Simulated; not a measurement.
## Single-point calculation, with input and output: NiSi₂

System: NiSi₂ (Fm-3m, 3 atoms in the cell).
Method: DFT, PBE, plane waves, PAW, spin-polarised.

The structure derives from an entry of the Crystallography Open Database. Figures and captions count atoms from 1; the log counts them from 0 in places.

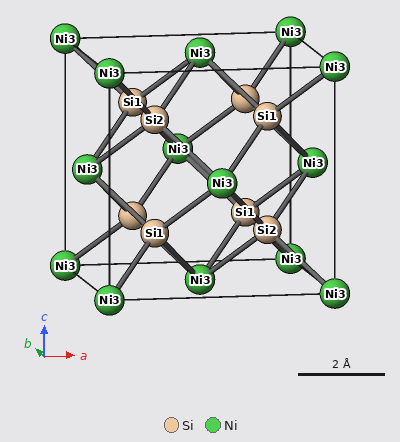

*The structure (ball-and-stick view of the cell 4 times as large as that of the calculation, set on its symmetry axes, seen slightly off an axis; atoms are numbered from 1 in the order of the input). An atom can appear more than once, as a periodic image.*

Input:
```yaml
crystal:
  lattice:
    - [0.0, 2.6975011173, 2.6975011173]
    - [2.6975011173, 0.0, 2.6975011173]
    - [2.6975011173, 2.6975011173, 0.0]
  atoms:
    - { symbol: Si, position: [0.25, 0.25, 0.25] }
    - { symbol: Si, position: [0.75, 0.75, 0.75] }
    - { symbol: Ni, position: [0.0, 0.0, 0.0], spin: 0.8 }
basis:
  ecutwfc: 420
  ecutrho_ratio: 4
kpoints:
  mp_grid: { grid: [8, 8, 8] }
hamiltonian:
  xc: pbe
scf:
  occupations: { method: tetrahedron }
  eigensolver: { kind: davidson }
output:
  forces: true
  stress: true
magnetization:
  spin_polarized: true
```

Machine: 4 threads of Arm Neoverse V1, 24 GiB of memory available, shared host.

Run as:
```bash
dft run input.yaml --threads 4 --pin off --max-ram 8192MiB --backend cpu --events-out ev --progress --plain --runs-dir out
```

What the program printed:
```
Warning: output.forces, output.stress, relax.cell or npt_langevin: where a Kohn–Sham band that disperses or a degenerate level is filled in part under the method tetrahedron, the forces or the stress that this run publishes need not agree with its energy (scf.occupations.method in the input reference, under Limitations); prefer a smearing scheme for the forces or the stress
Engine: dft, aarch64-unknown-linux-gnu
Pseudopotentials: kind: paw
Pseudopotential: Si, paw, valence charge 4, recommended cutoff 420 eV (normal), Si.paw
Pseudopotential: Ni, paw, valence charge 18, recommended cutoff 420 eV (normal), Ni.paw
Functional definition: PBE
  parameter kappa = 0.804
  parameter beta = 0.06672455060314922
  exchange = pbe_x(kappa = kappa, mu = beta*pi^2/3)
  correlation = pbe_c(beta = beta)
davidson cushion auto → on  (no smearing: the cushion is to keep the highest requested band from converging to the state above it; pin scf.eigensolver.cushion to override)
Crystal: 3 atoms, lattice volume = 39.257 Å³
Basis set: ecut = 420 eV, 749 PW (Γ), exchange–correlation on 54×54×54 points (8 copies of the dense FFT grid, shifted against one another)
Bands: 18, of which v1, the nominal top of the filled ones, is band 13 counted from 1 (12 counted from 0)
Symmetry: 48 space group operations
Space group: Fm-3m (ITA 225), of the structure as read, at distance tolerance 3.4e-5 Å
Magnetic group: BNS 225.116 (UNI 1618), of the structure as read, at distance tolerance 3.4e-5 Å
k-points: 29 of 512
Non-local potential: Si, projectors of the file, l = 0: 2, l = 1: 2, l = 2: 2
Non-local potential: Ni, projectors of the file, l = 0: 3, l = 1: 2, l = 2: 3, l = 3: 1
PAW form: soft (Blöchl's): semilocal exchange-correlation on the pseudo side does not see the compensation charge
PAW one-centre angular grid: Si, 110 points (default); XC on 64 Gauss nodes
PAW one-centre angular grid: Ni, 590 points (default); XC on 64 Gauss nodes
Initial density: superposition of atomic densities (chi_scale 0.1, normalization cell)
Starting moments: Σ|m| = 0.8 μB on 1 of 3 sites
Initial wavefunctions: pseudopotential atomic-orbital guess
Functional: x = pbe(κ = 0.804, μ = 0.2195149727645171), c = pbe(β = 0.06672455060314922)
iter 1 solved again at ethr=1.62e-2 eV; its pass at ethr=1.00e-1 eV (dr2=4.20e0 eV) is discarded
SCF iter   1: F=—  HF=-7113.139584 eV  |F-HF|=—  |Δ(HF+E_count)|=         —  Δρ=8.95e-2 (↑2.34e-2 ↓8.95e-2)  dr2=4.23e0  dr2_m=7.36e-1  M=0.095 μB ∫|m|=0.194 μB  β_m=0.30  ethr=1.62e-2  ⟨swp⟩=2.4  Hψ=5769  notcnv=0
preconditioner: auto → Kerker (q_TF=auto, 2.547 Å⁻¹)  [metal: no gap  n_scr=14 (ndim 8)  ℏωp=25.1 eV  f_vac=0.000]
spin=Collinear: Kerker preconditioning applied to the charge; magnetization (m = ρ↑ − ρ↓) channel mixes plain (no charge-response kernel on spin).
SCF iter   2: F=—  HF=-7112.704885 eV  |F-HF|=—  |Δ(HF+E_count)|=   4.35e-1  Δρ=5.01e-2 (↑5.01e-2 ↓2.85e-2)  dr2=8.82e-1  dr2_m=3.47e-1  M=0.100 μB ∫|m|=0.207 μB  β_m=0.30  ethr=1.62e-2  ⟨swp⟩=2.0  Hψ=2321  notcnv=0
SCF iter   3: F=—  HF=-7112.579136 eV  |F-HF|=—  |Δ(HF+E_count)|=   1.26e-1  Δρ=3.54e-2 (↑2.44e-2 ↓3.54e-2)  dr2=7.60e-1  dr2_m=2.27e-1  M=0.074 μB ∫|m|=0.160 μB  β_m=0.30  ethr=3.39e-3  ⟨swp⟩=2.2  Hψ=2334  notcnv=0
SCF iter   4: F=—  HF=-7112.373090 eV  |F-HF|=—  |Δ(HF+E_count)|=   2.06e-1  Δρ=2.92e-2 (↑2.92e-2 ↓8.11e-3)  dr2=1.69e-1  dr2_m=1.17e-1  M=0.076 μB ∫|m|=0.153 μB  β_m=0.30  ethr=2.92e-3  ⟨swp⟩=3.0  Hψ=2489  notcnv=0
SCF iter   5: F=—  HF=-7112.379417 eV  |F-HF|=—  |Δ(HF+E_count)|=   6.33e-3  Δρ=1.86e-2 (↑1.86e-2 ↓1.16e-2)  dr2=3.21e-2  dr2_m=7.88e-2  M=0.059 μB ∫|m|=0.124 μB  β_m=0.30  ethr=6.50e-4  ⟨swp⟩=2.0  Hψ=2320  notcnv=0
SCF iter   6: F=—  HF=-7112.384152 eV  |F-HF|=—  |Δ(HF+E_count)|=   4.74e-3  Δρ=1.71e-2 (↑7.32e-3 ↓1.71e-2)  dr2=2.83e-2  dr2_m=5.29e-2  M=0.045 μB ∫|m|=0.100 μB  β_m=0.30  ethr=1.24e-4  ⟨swp⟩=3.0  Hψ=2827  notcnv=0
SCF iter   7: F=—  HF=-7112.388113 eV  |F-HF|=—  |Δ(HF+E_count)|=   3.96e-3  Δρ=1.20e-2 (↑7.41e-3 ↓1.20e-2)  dr2=5.85e-3  dr2_m=3.36e-2  M=0.037 μB ∫|m|=0.084 μB  β_m=0.30  ethr=1.09e-4  ⟨swp⟩=2.0  Hψ=2320  notcnv=0
SCF iter   8: F=—  HF=-7112.391782 eV  |F-HF|=—  |Δ(HF+E_count)|=   3.67e-3  Δρ=8.66e-3 (↑6.85e-3 ↓8.66e-3)  dr2=1.21e-3  dr2_m=2.16e-2  M=0.030 μB ∫|m|=0.070 μB  β_m=0.30  ethr=2.25e-5  ⟨swp⟩=2.8  Hψ=2424  notcnv=0  defer=2
iter 9 solved again at ethr=1.77e-7 eV; its pass at ethr=4.64e-6 eV (dr2=4.60e-5 eV) is discarded
SCF iter   9: F=—  HF=-7112.392491 eV  |F-HF|=—  |Δ(HF+E_count)|=   7.09e-4  Δρ=6.34e-3 (↑6.30e-3 ↓6.34e-3)  dr2=4.30e-5  dr2_m=1.44e-2  M=0.024 μB ∫|m|=0.057 μB  β_m=0.30  ethr=1.77e-7  ⟨swp⟩=3.7  Hψ=5306  notcnv=0  defer=4
Mixer restart at iter 9: flushing history
spin-set hold released at iteration 9 (site moments contracting): the magnetisation degrees of freedom join the quasi-Newton model from the next iteration; the mixer history was flushed
SCF iter  10: F=—  HF=-7112.393218 eV  |F-HF|=—  |Δ(HF+E_count)|=   7.27e-4  Δρ=5.28e-3 (↑5.28e-3 ↓4.96e-3)  dr2=2.81e-5  dr2_m=9.42e-3  M=0.020 μB ∫|m|=0.048 μB  β_m=0.51  ethr=1.65e-7  ⟨swp⟩=3.2  Hψ=3028  notcnv=0  defer=2
SCF iter  11: F=—  HF=-7112.395246 eV  |F-HF|=—  |Δ(HF+E_count)|=   2.03e-3  Δρ=2.48e-3 (↑1.49e-4 ↓2.48e-3)  dr2=1.57e-3  dr2_m=5.31e-4  M=0.005 μB ∫|m|=0.013 μB  β_m=0.45  ethr=1.08e-7  ⟨swp⟩=4.5  Hψ=4192  notcnv=0
SCF iter  12: F=—  HF=-7112.394666 eV  |F-HF|=—  |Δ(HF+E_count)|=   5.80e-4  Δρ=4.02e-4 (↑4.02e-4 ↓2.45e-4)  dr2=1.10e-4  dr2_m=9.29e-6  M=0.001 μB ∫|m|=0.004 μB  β_m=0.52  ethr=1.08e-7  ⟨swp⟩=4.4  Hψ=3847  notcnv=0
SCF iter  13: F=—  HF=-7112.394745 eV  |F-HF|=—  |Δ(HF+E_count)|=   7.90e-5  Δρ=1.19e-4 (↑1.19e-4 ↓8.29e-5)  dr2=3.18e-6  dr2_m=2.95e-6  M=0.000 μB ∫|m|=0.002 μB  β_m=0.69  ethr=1.08e-7  ⟨swp⟩=2.6  Hψ=2442  notcnv=0
SCF iter  14: F=—  HF=-7112.394821 eV  |F-HF|=—  |Δ(HF+E_count)|=   7.58e-5  Δρ=1.59e-4 (↑1.25e-4 ↓1.59e-4)  dr2=2.02e-5  dr2_m=2.72e-7  M=0.000 μB ∫|m|=0.001 μB  β_m=0.69  ethr=1.22e-8  ⟨swp⟩=3.9  Hψ=3293  notcnv=0
iter 15 did not close the SCF: its close was put off for a magnetic moment that had not settled (scf_convergence_deferred on its scf_iter line)
SCF iter  15: F=-7112.394783 eV  HF=-7112.394783 eV  |F-HF|=1.00e-8  |Δ(HF+E_count)|=   3.74e-5  Δρ=1.53e-5 (↑1.53e-5 ↓4.36e-6)  dr2=4.07e-8  dr2_m=2.56e-8  M=0.000 μB ∫|m|=0.000 μB  β_m=0.85  ethr=1.22e-8  ⟨swp⟩=3.1  Hψ=2956  notcnv=0
iter 16 did not close the SCF: its close was put off for a magnetic moment that had not settled (scf_convergence_deferred on its scf_iter line)
SCF iter  16: F=-7112.394784 eV  HF=-7112.394784 eV  |F-HF|=4.91e-11  |Δ(HF+E_count)|=   7.04e-7  Δρ=3.47e-6 (↑3.47e-6 ↓2.01e-6)  dr2=5.92e-9  dr2_m=8.55e-10  M=0.000 μB ∫|m|=0.000 μB  β_m=0.92  ethr=1.57e-10  ⟨swp⟩=3.7  Hψ=3345  notcnv=0
iter 17 did not close the SCF: its close was put off for a magnetic moment that had not settled (scf_convergence_deferred on its scf_iter line)
SCF iter  17: F=-7112.394784 eV  HF=-7112.394784 eV  |F-HF|=3.46e-11  |Δ(HF+E_count)|=   5.22e-7  Δρ=5.20e-7 (↑3.96e-7 ↓5.20e-7)  dr2=3.08e-10  dr2_m=2.62e-11  M=0.000 μB ∫|m|=0.000 μB  β_m=0.96  ethr=2.28e-11  ⟨swp⟩=3.1  Hψ=2890  notcnv=0
SCF iter  18: F=-7112.394784 eV  HF=-7112.394784 eV  |F-HF|=7.28e-12  |Δ(HF+E_count)|=   4.44e-8  Δρ=2.24e-7 (↑2.24e-7 ↓1.25e-7)  dr2=5.10e-11  dr2_m=1.80e-12  M=-0.000 μB ∫|m|=0.000 μB  ethr=1.18e-12  ⟨swp⟩=3.7  Hψ=3074  notcnv=0
SCF 1 converged in 18 iterations: F = -7112.394784 eV  dr2 = 5.10e-11
  Residual-converged pass: ⟨swp⟩=1.2  Hψ=1290  notcnv=0  max |occ|·‖R‖ = 6.6e-6 eV (tolerance 6.7e-6 eV)  dr2=5.10e-11  dr2_m=1.80e-12  dr2_onsite=6.71e-12  max |Δocc| = 4.5e-14
  greatest PAW one-centre occupation: 1.000 electrons in one spin orbital (limit 2), on the Ni atom at site 2 (counted from 0), in its partial waves of l = 1
```

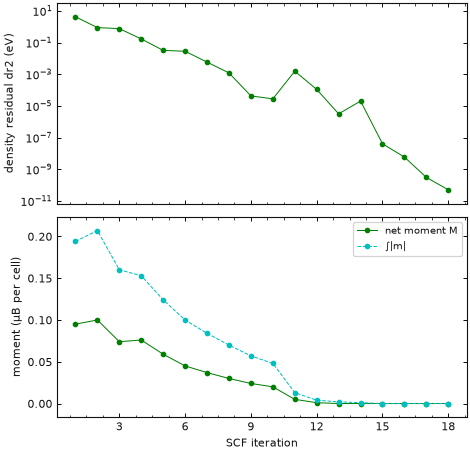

*Convergence of the self-consistent field: density residual dr2 and magnetic moment against the SCF iteration.*

The residual falls unevenly and jumps up by a factor of two or more 2 times on the way down. The net moment goes from 0.1 to 0.0 μB per cell, and ∫|m| falls to zero.

```
WARN: the starting moments were not kept: the SCF closed with an absolute magnetisation of 1.4e-6 μB, where they sum to 0.8 μB in size (1 site). That is at most 0.1 of that sum. Measured as dr2_m measures the in/out step, that magnetisation stands 1.4e-12 eV from none, at or under the dr2_threshold of 1.0e-7 eV: it is no larger than a step whose dr2_m would equal this threshold. The system may hold no moment; this SCF shows only that its start led to no more than that. To try another start: raise the starting moments (crystal.atoms[].spin, magnetization.per_species, magnetization.initial_magnetization, or on a non-collinear deck that types none of these the spinor_matrix: blocks that start its atoms; where the total moment is fixed, keep their sum and leave initial_magnetization as it is; typed ones take the place of any that the run laid by itself, positive ones on a crystal's lanthanoids without a Hubbard term where scf.initial_density.shell_occupations: [] is typed) or, if the notice of its spin-set hold's release reads "site moments contracting" or "site moments show no strong build", lengthen the hold (scf.mixing.spin_hold: { on: { confirm: 4 } }). Each may lead to a state that holds a moment. A second SCF, from the converged charge density, with the starting moments and any scf.initial_density.shell_occupations laid on it anew, would have followed, and was not run: the deck does not ask for one (magnetization.retry_lost_moments is false, the default). To let it run, set magnetization.retry_lost_moments: true and run the deck again, where that key's refused combinations let it; where memory then withholds it, that run's warning says so.
this state was not tested for a lower state beside it, because cold or Methfessel-Paxton smearing, or corrected tetrahedra, fill the levels in a way that the test cannot read (fill_not_monotonic; see scf.lower_state_search)
SCF converged after 18 iterations
Magnetization: -0.0000 μB (13.0000 up, 13.0000 down)
Absolute magnetization: 0.0000 μB (∫|ρ↑−ρ↓|, with the PAW one-centre terms)
Spin contamination: 0.0000 ħ² per cell (⟨S²⟩ above its minimum at these occupations)
Per-site moments (μB) at R_I (Å): [(-4.8772400124044584e-8, 0.9636431039064666), (-4.8772399966056256e-8, 0.9636431039064666), (-4.6484304607023963e-7, 0.9636431039064666)]
Free energy (F): -7112.394784 eV
Harris-Foulkes:  -7112.394784 eV  (|F-HF|=7.28e-12)
Internal energy: -7112.394533 eV  (E = F + TS)
E sigma→0 (E₀):  -7112.394784 eV
Entropy (-TS):   -0.000252 eV (-0.084 meV/atom)
Fermi energy:    13.442609 eV
--- Per-component energies (eV) ---
  E_band       = -342.526025
  E_kinetic    = 371.055527
  E_local      = -4897.032194  (includes V_loc(G=0)·N_el)
  E_nonlocal   = 679.091104
  E_hartree    = 2118.107613
  E_xc         = -199.634690
  E_vxc        = -208.974168  (∫ρ·V_xc dr)
  E_paw        = -2650.980470  (= ΣΔE_a)
  E_vpaw       = -522.881461  (= ΣTr[D̂ρ^β])
  E_aug_tail   = 0.000475  (compensation charges beyond the density's cutoff)
  E_ewald      = -2533.001899
  E_smearing   = -0.000252  (= −TS)
  E_closure    = -0.000000  (closes the sum)
  Σ components = -7112.394784   (vs F -7112.394784, Δ=0.00e0)
--- Forces (eV/Å), atoms counted from 1 ---
  atom   1  Si     0.00000000    -0.00000000     0.00000000
  atom   2  Si     0.00000000     0.00000000     0.00000000
  atom   3  Ni    -0.00000000     0.00000000    -0.00000000
  max |Σ_I F_I| component: 2.78e-17 eV/Å
--- Stress (GPa, compression-positive) ---
        4.195830      -0.000000       0.000000
        0.000000       4.195830      -0.000000
       -0.000000      -0.000000       4.195830
  P = ⅓ Tr σ = 4.1958 GPa (41.958 kbar)
--- Band table (eV; the first three rows and the last of 58) ---
  k-point 0 ↑: bands = ["-91.2889", "-51.6843", "-51.6843", "-51.6843", "-0.5403", "8.1280", "8.1280", "8.1280", "9.8334", "9.8334", "13.1345", "15.1093", "15.1093", "15.1093", "15.6344", "15.6344", "15.6344", "18.1192"]
  k-point 1 ↑: bands = ["-91.2889", "-51.6845", "-51.6843", "-51.6843", "-0.3077", "7.6676", "8.2006", "8.2006", "9.7931", "9.7931", "12.5265", "14.0062", "14.2447", "14.2447", "16.3798", "16.3798", "17.4396", "17.5999"]
  k-point 2 ↑: bands = ["-91.2889", "-51.6848", "-51.6844", "-51.6844", "0.3807", "6.4396", "8.3724", "8.3724", "9.7533", "9.7533", "10.8972", "13.2416", "13.2416", "14.5072", "15.8614", "15.8614", "16.8625", "18.8309"]
  k-point 28 ↓: bands = ["-91.2889", "-51.6850", "-51.6850", "-51.6847", "4.4210", "4.4210", "6.2573", "6.5987", "9.6202", "9.6202", "9.7489", "10.1751", "10.9298", "15.6215", "15.6215", "18.0419", "18.6379", "21.8503"]
```

Key numbers:

```tsv
quantity	value
outcome	converged
space group (tolerance 0.01 Å)	Fm-3m (225)
electrons treated	26
free energy	−7112.3948 eV
Fermi energy	13.443 eV
net moment of the cell	0.00 μB
integrated absolute moment	0.00 μB
pressure	4.20 GPa
largest force (length of the vector)	under 0.001 eV/Å
wall time	1.8 s (CPU time 6.4 s)
peak memory	0.31 GiB
```

Remarks:

Settings chosen away from the usual ones: scf.occupations.width = null, scf.occupations.method = "tetrahedron", scf.eigensolver.kind = "davidson". Warnings of the run: some starting moments were not kept; the state was not tested for a lower one; forces and stress from tetrahedron occupations may miss the slope of the energy.
